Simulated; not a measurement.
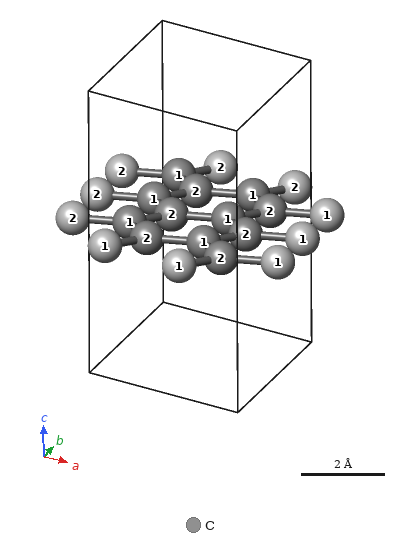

Fig. 1: The structure as given in the input (ball-and-stick view of the 2 × 3 repeat of the cell, with the vacuum cut short, seen slightly off an axis; neighbours outside the cell are drawn fainter; atoms are numbered from 1 in the order of the input).

## Geometry relaxation, with input and output: C (part 1 of 2)

System: C (2 atoms in the cell).
Method: DFT r2SCAN, scalar-relativistic, plane waves, PAW, no spin polarisation.

The structure derives from a Materials Project entry. It belongs to a series of runs on one base structure; here: cell sheared at random, sigma 0.03, atoms nudged by 0.01 A; relaxed back. Figures and captions count atoms from 1; the log counts them from 0 in places.

**The input**
```yaml
crystal:
  lattice:
    - [2.5496644522, 0.001330628, -0.0140210656]
    - [-1.2736798684, 2.0852190195, -0.0179270332]
    - [-0.0486626019, -0.0999396295, 8.363097067]
  atoms:
    - { symbol: C, position: [0.3271081455, 0.6683976203, 0.0012622226] }
    - { symbol: C, position: [0.6728918545, 0.3316023797, -0.0012622226] }
basis:
  ecutwfc: 500
kpoints:
  mp_grid: { grid: [18, 18, 4] }
hamiltonian:
  xc: r2scan
scf:
  occupations: { method: gaussian, width: 0.15 }
output:
  forces: true
  stress: true
  eigenvalues: true
  write_density: true
  write_potential: true
  elf: true
  volumetric_format: npy
relax:
  adjacent_minimum: "off"
  f_tol: 0.01
  max_steps: 80
  cell: { stress_tol: 0.1 }
```

Launch command:
```bash
dft run input.yaml --threads 1 --pin off --max-ram 2560MiB --backend cpu --events-out ev --progress --plain --runs-dir out
```

**Log**
```
Engine: dft, x86_64-unknown-linux-gnu
Pseudopotentials: kind: paw
Pseudopotential: C, paw, valence charge 4, recommended cutoff 500 eV (meta_gga), C.paw
Functional definition: r2SCAN
  parameter k0 = 0.174
  parameter k1 = 0.065
  parameter a1 = 4.9479
  exchange = r2scan_x(k0 = k0, k1 = k1, a1 = a1)
  correlation = r2scan_c
Crystal: 2 atoms, lattice volume = 44.470 Å³
Basis set: ecut = 500 eV, 1135 PW (Γ), exchange–correlation on 80×72×256 points (64 copies of the dense FFT grid, shifted against one another)
Bands: 8, of which v1, the nominal top of the filled ones, is band 4 counted from 1 (3 counted from 0)
Symmetry: 2 space group operations
Space group: P-1 (ITA 2), of the structure as read, at distance tolerance 3.5e-5 Å
k-points: 652 of 1296
Non-local potential: C, projectors of the file, l = 0: 2, l = 1: 2, l = 2: 1
PAW form: soft (Blöchl's): semilocal exchange-correlation on the pseudo side does not see the compensation charge
PAW frozen core: C, regenerated for the run's functional (the file was generated under x = pbe(κ = 0.804, μ = 0.2195149727645171), c = pbe(β = 0.06672455060314922))
PAW one-centre angular grid: C, 302 points (default); XC on 239 of its mesh's 2573 points in the sphere
Initial density: superposition of atomic densities (neutral atoms: chi_scale 0, normalization atom), corrected by the library's trained network
Initial wavefunctions: pseudopotential atomic-orbital guess
Functional: x = r2scan, c = r2scan; τ floored in thin density (d = 2e-4 eV/Å³)
SCF iter   1: F=—  HF=-503.130909 eV  |F-HF|=—  |Δ(HF+E_count)|=         —  Δρ=5.47e-3  dr2=4.05e-3  dr2_τ=3.91e-1  ethr=1.77e-3  ⟨swp⟩=5.7  Hψ=38303  notcnv=0
preconditioner: auto → none  [insulator: Δε(μ)=0.963 eV  Ē_g=17.498 eV  σ=0.150 eV  W_gap=1.00  n_scr=4 (ndim 8)  ℏωp=15.7 eV  f_vac=0.563  D(μ)=0.00/eV (n_scr^D=0)  ε∞_Penn≈1.8]
SCF iter   2: F=—  HF=-503.169063 eV  |F-HF|=—  |Δ(HF+E_count)|=   3.82e-2  Δρ=3.41e-3  dr2=1.54e-3  dr2_τ=6.38e-5  ethr=5.06e-5  ⟨swp⟩=2.0  Hψ=15603  notcnv=0
SCF iter   3: F=—  HF=-503.170214 eV  |F-HF|=—  |Δ(HF+E_count)|=   1.15e-3  Δρ=1.05e-3  dr2=2.47e-4  dr2_τ=3.07e-5  ethr=1.92e-5  ⟨swp⟩=2.8  Hψ=9866  notcnv=0
SCF iter   4: F=—  HF=-503.170185 eV  |F-HF|=—  |Δ(HF+E_count)|=   2.97e-5  Δρ=3.57e-4  dr2=2.58e-5  dr2_τ=1.19e-6  ethr=3.08e-6  ⟨swp⟩=1.9  Hψ=7364  notcnv=0
SCF iter   5: F=—  HF=-503.170183 eV  |F-HF|=—  |Δ(HF+E_count)|=   1.83e-6  Δρ=1.15e-5  dr2=2.22e-8  dr2_τ=7.85e-9  ethr=3.23e-7  ⟨swp⟩=2.7  Hψ=7916  notcnv=0
SCF iter   6: F=-503.170183 eV  HF=-503.170183 eV  |F-HF|=4.07e-10  |Δ(HF+E_count)|=   1.89e-7  Δρ=9.55e-7  dr2=1.53e-10  dr2_τ=1.90e-11  ethr=2.78e-10  ⟨swp⟩=8.9  Hψ=40667  notcnv=0
SCF 1 converged in 6 iterations: F = -503.170183 eV  dr2 = 1.53e-10
  greatest PAW one-centre occupation: 0.682 electrons in one spin orbital (limit 2), on the C atom at site 1 (counted from 0), in its partial waves of l = 0
relax step   1: F+E_penalty+E_count = -503.17018299 eV  Δ(F+E_penalty+E_count) = +0.000e0 eV  max|allowed force component| = 1.702e0 eV/Å  Δτ_max = 0.0000 Å  P = -2.358 GPa  Ω = 44.470 Å³  (6 SCF iters, dr2 threshold 1.00e-7 eV, accepted)
Crystal: 2 atoms, lattice volume = 44.024 Å³
Basis set: ecut = 500 eV, 1129 PW (Γ), exchange–correlation on 80×72×256 points (64 copies of the dense FFT grid, shifted against one another)
Initial density: handed on by an earlier stage of this run
Initial wavefunctions: those handed on with the density
iter 1 solved again at ethr=1.12e-4 eV; its pass at ethr=3.10e-3 eV (dr2=8.97e-3 eV) is discarded
SCF iter   1: F=—  HF=-503.280280 eV  |F-HF|=—  |Δ(HF+E_count)|=         —  Δρ=5.99e-3  dr2=9.08e-3  dr2_τ=6.95e-3  ethr=1.12e-4  ⟨swp⟩=1.6  Hψ=55188  notcnv=0
preconditioner: auto → none  [insulator: Δε(μ)=0.446 eV  Ē_g=17.761 eV  σ=0.150 eV  W_gap=0.96  n_scr=4 (ndim 8)  ℏωp=15.8 eV  f_vac=0.563  D(μ)=0.01/eV (n_scr^D=0)  ε∞_Penn≈1.8]
SCF iter   2: F=—  HF=-503.278959 eV  |F-HF|=—  |Δ(HF+E_count)|=   1.32e-3  Δρ=2.39e-3  dr2=1.09e-3  dr2_τ=3.06e-5  ethr=1.12e-4  ⟨swp⟩=2.1  Hψ=7656  notcnv=0
SCF iter   3: F=—  HF=-503.278963 eV  |F-HF|=—  |Δ(HF+E_count)|=   3.65e-6  Δρ=3.62e-4  dr2=1.11e-5  dr2_τ=1.54e-6  ethr=1.36e-5  ⟨swp⟩=2.8  Hψ=8145  notcnv=0
SCF iter   4: F=—  HF=-503.278983 eV  |F-HF|=—  |Δ(HF+E_count)|=   2.00e-5  Δρ=3.57e-5  dr2=2.29e-7  dr2_τ=5.87e-8  ethr=1.39e-7  ⟨swp⟩=2.3  Hψ=7604  notcnv=0
SCF iter   5: F=-503.278983 eV  HF=-503.278983 eV  |F-HF|=4.54e-9  |Δ(HF+E_count)|=   1.46e-7  Δρ=6.14e-6  dr2=6.69e-9  dr2_τ=6.08e-10  ethr=2.50e-9  ⟨swp⟩=11.9  Hψ=42724  notcnv=0
SCF 2 converged in 5 iterations: F = -503.278983 eV  dr2 = 6.69e-9
  greatest PAW one-centre occupation: 0.685 electrons in one spin orbital (limit 2), on the C atom at site 1 (counted from 0), in its partial waves of l = 0
relax step   2: F+E_penalty+E_count = -503.27898320 eV  Δ(F+E_penalty+E_count) = -1.088e-1 eV  max|allowed force component| = 9.432e-1 eV/Å  Δτ_max = 0.0179 Å  P = -1.154 GPa  Ω = 44.024 Å³  energy of the carried Pulay correction = +6.046e-5 eV  (5 SCF iters, dr2 threshold 2.00e-7 eV, accepted)
Crystal: 2 atoms, lattice volume = 43.676 Å³
Basis set: ecut = 500 eV, 1123 PW (Γ), exchange–correlation on 80×72×256 points (64 copies of the dense FFT grid, shifted against one another)
iter 1 solved again at ethr=8.28e-5 eV; its pass at ethr=3.10e-3 eV (dr2=6.63e-3 eV) is discarded
SCF iter   1: F=—  HF=-503.303104 eV  |F-HF|=—  |Δ(HF+E_count)|=         —  Δρ=4.74e-3  dr2=6.64e-3  dr2_τ=6.90e-3  ethr=8.28e-5  ⟨swp⟩=1.3  Hψ=52560  notcnv=0
preconditioner: auto → none  [metal: Δε(μ)=0.028 eV  Ē_g=17.853 eV  σ=0.150 eV  W_gap=0.11  n_scr=4 (ndim 8)  ℏωp=15.9 eV  f_vac=0.564  D(μ)=0.09/eV (n_scr^D=0)]
SCF iter   2: F=—  HF=-503.301581 eV  |F-HF|=—  |Δ(HF+E_count)|=   1.52e-3  Δρ=1.79e-3  dr2=7.62e-4  dr2_τ=1.23e-5  ethr=8.28e-5  ⟨swp⟩=2.0  Hψ=7603  notcnv=0
SCF iter   3: F=—  HF=-503.301425 eV  |F-HF|=—  |Δ(HF+E_count)|=   1.56e-4  Δρ=2.26e-4  dr2=5.93e-6  dr2_τ=7.23e-7  ethr=9.53e-6  ⟨swp⟩=2.9  Hψ=8210  notcnv=0
SCF iter   4: F=—  HF=-503.301433 eV  |F-HF|=—  |Δ(HF+E_count)|=   7.63e-6  Δρ=2.94e-5  dr2=1.30e-7  dr2_τ=3.30e-8  ethr=2.50e-9  ⟨swp⟩=13.8  Hψ=46255  notcnv=0
SCF iter   5: F=-503.301433 eV  HF=-503.301433 eV  |F-HF|=2.20e-9  |Δ(HF+E_count)|=   1.00e-7  Δρ=3.61e-6  dr2=1.81e-9  dr2_τ=2.59e-10  ethr=1.62e-9  ⟨swp⟩=6.9  Hψ=29656  notcnv=0
SCF 3 converged in 5 iterations: F = -503.301433 eV  dr2 = 1.81e-9
  greatest PAW one-centre occupation: 0.687 electrons in one spin orbital (limit 2), on the C atom at site 1 (counted from 0), in its partial waves of l = 0
relax step   3: F+E_penalty+E_count = -503.30143278 eV  Δ(F+E_penalty+E_count) = -2.245e-2 eV  max|allowed force component| = 7.609e-3 eV/Å  Δτ_max = 0.0128 Å  P = +0.119 GPa  Ω = 43.676 Å³  energy of the carried Pulay correction = +1.080e-4 eV  (5 SCF iters, dr2 threshold 2.00e-7 eV, accepted)
Crystal: 2 atoms, lattice volume = 43.725 Å³
iter 1 solved again at ethr=2.57e-7 eV; its pass at ethr=3.10e-3 eV (dr2=2.05e-5 eV) is discarded
SCF iter   1: F=—  HF=-503.301458 eV  |F-HF|=—  |Δ(HF+E_count)|=         —  Δρ=2.04e-4  dr2=1.95e-5  dr2_τ=1.03e-5  ethr=2.57e-7  ⟨swp⟩=2.2  Hψ=48058  notcnv=0
preconditioner: auto → none  [metal: Δε(μ)=0.000 eV  Ē_g=17.787 eV  σ=0.150 eV  W_gap=0.00  n_scr=4 (ndim 8)  ℏωp=15.9 eV  f_vac=0.565  D(μ)=0.09/eV (n_scr^D=0)]
SCF iter   2: F=—  HF=-503.301460 eV  |F-HF|=—  |Δ(HF+E_count)|=   2.17e-6  Δρ=6.87e-5  dr2=1.75e-6  dr2_τ=7.92e-8  ethr=2.44e-7  ⟨swp⟩=2.4  Hψ=7830  notcnv=0
SCF iter   3: F=-503.301460 eV  HF=-503.301460 eV  |F-HF|=1.63e-8  |Δ(HF+E_count)|=   3.71e-7  Δρ=1.06e-5  dr2=1.36e-8  dr2_τ=1.57e-9  ethr=2.50e-9  ⟨swp⟩=12.1  Hψ=42216  notcnv=0
SCF 4 converged in 3 iterations: F = -503.301460 eV  dr2 = 1.36e-8
relax step   4: F+E_penalty+E_count = -503.30145953 eV  Δ(F+E_penalty+E_count) = -2.675e-5 eV  max|allowed force component| = 3.874e-4 eV/Å  Δτ_max = 0.0002 Å  P = -0.011 GPa  Ω = 43.725 Å³  energy of the carried Pulay correction = +1.013e-4 eV  (3 SCF iters, dr2 threshold 2.00e-7 eV, accepted)
Basis set: ecut = 500 eV, 1123 PW (Γ), exchange–correlation on 72×72×256 points (64 copies of the dense FFT grid, shifted against one another)
Initial wavefunctions: pseudopotential atomic-orbital guess (no wavefunctions were taken with the density)
iter 1 solved again at ethr=3.41e-8 eV; its pass at ethr=3.10e-3 eV (dr2=2.73e-6 eV) is discarded
SCF iter   1: F=—  HF=-503.301298 eV  |F-HF|=—  |Δ(HF+E_count)|=         —  Δρ=6.80e-5  dr2=1.77e-7  dr2_τ=6.44e-7  ethr=3.41e-8  ⟨swp⟩=3.7  Hψ=56011  notcnv=0
preconditioner: auto → none  [metal: Δε(μ)=0.001 eV  Ē_g=17.800 eV  σ=0.150 eV  W_gap=0.00  n_scr=4 (ndim 8)  ℏωp=15.9 eV  f_vac=0.565  D(μ)=0.09/eV (n_scr^D=0)]
SCF iter   2: F=—  HF=-503.301299 eV  |F-HF|=—  |Δ(HF+E_count)|=   1.71e-6  Δρ=3.45e-5  dr2=4.48e-8  dr2_τ=2.19e-8  ethr=2.22e-9  ⟨swp⟩=2.2  Hψ=7839  notcnv=0
SCF iter   3: F=-503.301300 eV  HF=-503.301300 eV  |F-HF|=1.97e-10  |Δ(HF+E_count)|=   6.62e-7  Δρ=9.34e-7  dr2=6.96e-11  dr2_τ=1.49e-11  ethr=1.00e-12  ⟨swp⟩=9.3  Hψ=40511  notcnv=0
SCF 5 converged in 3 iterations: F = -503.301300 eV  dr2 = 6.96e-11
relax step   5: F+E_penalty+E_count = -503.30130010 eV  Δ(F+E_penalty+E_count) = +1.594e-4 eV  max|allowed force component| = 4.082e-4 eV/Å  Δτ_max = 0.0000 Å  P = -0.005 GPa  Ω = 43.725 Å³  stress off target by 1.64e-2 GPa  SCF on the basis re-selected at this cell (its energy is not comparable with the rows above)  (3 SCF iters)
```

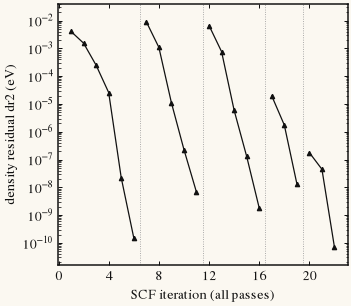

Fig. 2: Convergence of the self-consistent field: density residual dr2 against the SCF iteration. The dotted lines part the SCF passes of the relaxation: geometry steps, rejected trials and re-solves on a re-selected basis. The 5 passes take 3 to 6 iterations each, 22 in all.

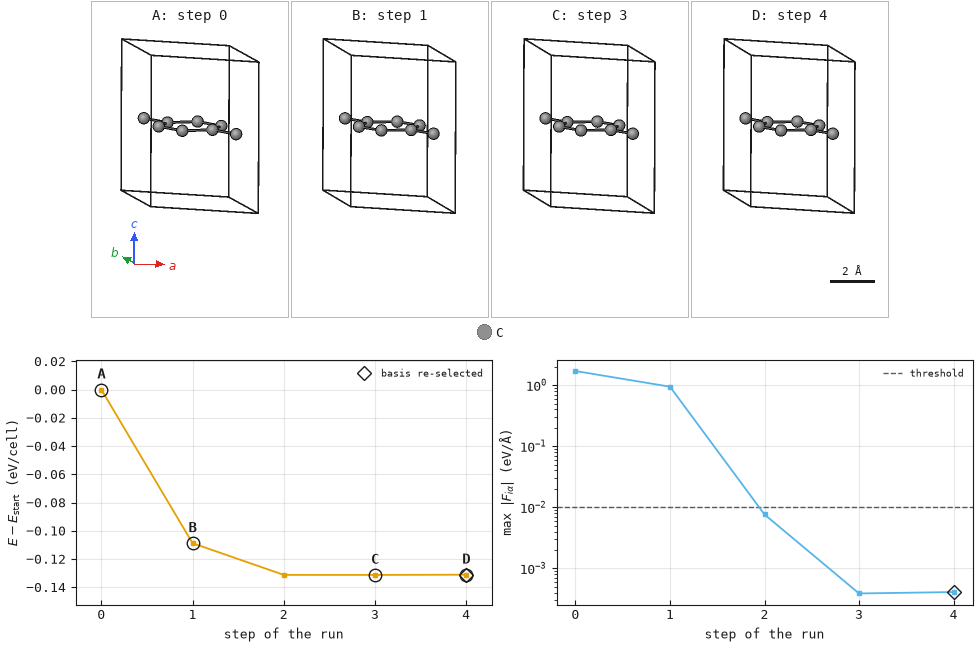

Fig. 3: Frames of the relaxation (ball-and-stick view of the 2 × 2 repeat of the cell, with the vacuum cut short, seen slightly off an axis) above the curves, on which the letters mark them (the first geometry is step 0 here and step 1 in the log).

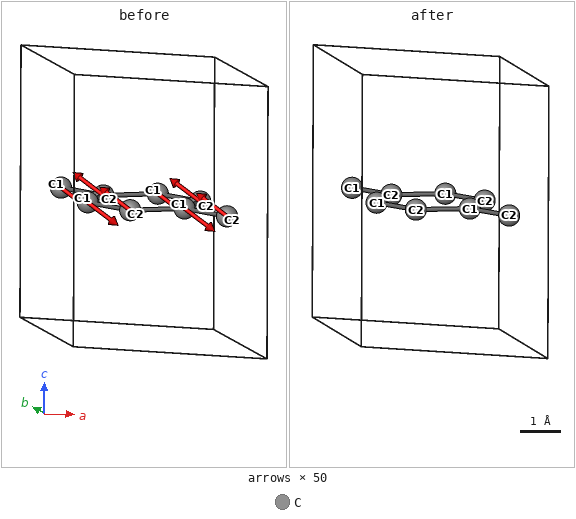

Fig. 4: Before (left) and after (right) the relaxation, at one scale (ball-and-stick view of the 2 × 2 repeat of the cell, with the vacuum cut short, seen slightly off an axis). The red arrows give the displacements (without the part carried along by the change of the cell), magnified 50 times. After 3 geometry steps the energy has fallen by 0.131 eV per cell of the calculation. The largest force component goes from 1.7 to 0.00041 eV/Å. The largest moves relative to the cell, 0.021 Å, are those of C1 and C2. In the plane the drawn cell goes a 5.099 → 4.912 Å (−3.7 %), b 4.887 → 4.912 Å (+0.5 %). Among the contacts that change: C1–C2 1.487 → 1.418 Å. Among the angles that change: C2–C1–C2 116.6° → 120.0°, C2–C1–C2 122.3° → 120.0°. The space group stays P-1 (No. 2). A last SCF at the same geometry on a re-selected plane-wave basis shifts the energy by +0.2 meV per cell of the calculation. (Atoms are counted from 1 in the order of the input.)

Time and hardware: the r2SCAN cell relaxation behind this (2 atoms in its input) took 65 s of wall time on one thread of AMD EPYC 9R45 (Zen 5), with a peak memory of 0.78 GiB. The host was shared, and the program was a development build.
